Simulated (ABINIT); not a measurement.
# CaF2 (Fm-3m): how ε∞ follows the gap

The empty bands of CaF2 (Fm-3m) are shifted up rigidly by Δ, and ε∞ is computed for each shift.

Cell: a, b, c = 3.862, 3.862, 3.862 Å (primitive vectors), 3 atoms.

Method: ABINIT 10.8.3, LDA, independent particles, k-mesh 10×10×10, Lorentzian half width 0.04 eV.

Launch of the response step: `optic optic.abi`. The series took 47 s in all, its band step included, on 4 threads of Arm Neoverse V2 (shared host).

| Δ (eV) | ε∞ |
| --- | --- |
| 0.00 | ? |
| 0.40 | 2.269 |
| 0.80 | 2.233 |
| 1.20 | 2.199 |
| 1.60 | 2.168 |
| 2.00 | 2.138 |

With one effective transition at E₀ and fixed dipole strength, ε∞ − 1 = A/(E₀ + Δ), so 1/(ε∞ − 1) is linear in Δ.

Working, on the rows shown:

| x = Δ (eV) | y = 1/(ε∞ − 1) |
| --- | --- |
| 0.4 | 0.788022 |
| 0.8 | 0.81103 |
| 1.2 | 0.834028 |
| 1.6 | 0.856164 |
| 2 | 0.878735 |

Means: x̄ = 1.2, ȳ = 0.8336. Σ(x − x̄)(y − ȳ) = 0.09062, Σ(x − x̄)² = 1.6. Slope = 0.09062 / 1.6 = 0.05664; intercept = ȳ − slope · x̄ = 0.76563. Turned back into ε∞, the line misses the rows shown by at most 0.00062.

**Question.** What does the fit predict for the withheld row, and how well does it do?

**Answer.** At x = 0 the line gives y = 0.76563, that is 2.306. The run gave 2.307, so the extrapolation is off by 0.00088, 0.5 % of the range in the table.

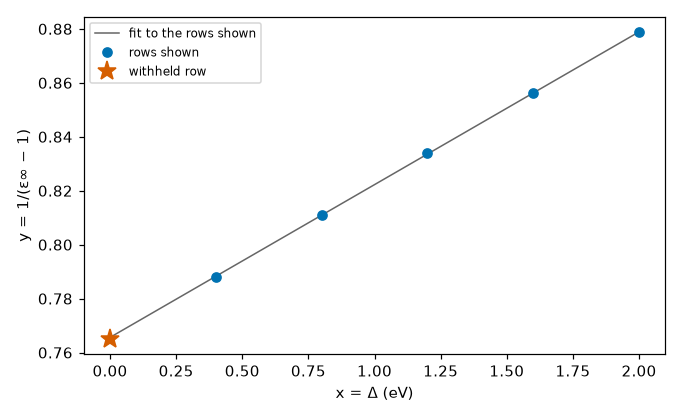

Refitted with all rows, the slope is 0.05682 and the intercept 0.76536. These give E₀ = intercept/slope = 13.5 eV, far above the least direct gap of 7.21 eV: most of the screening comes from transitions well over the edge. Over the first step ε∞ falls by 4 % per eV. Excitons are left out and so are local fields; LDA gaps are as a rule too small. The values come from a sum over the points of one k-mesh and carry its error, which grows as the direct gap shrinks.
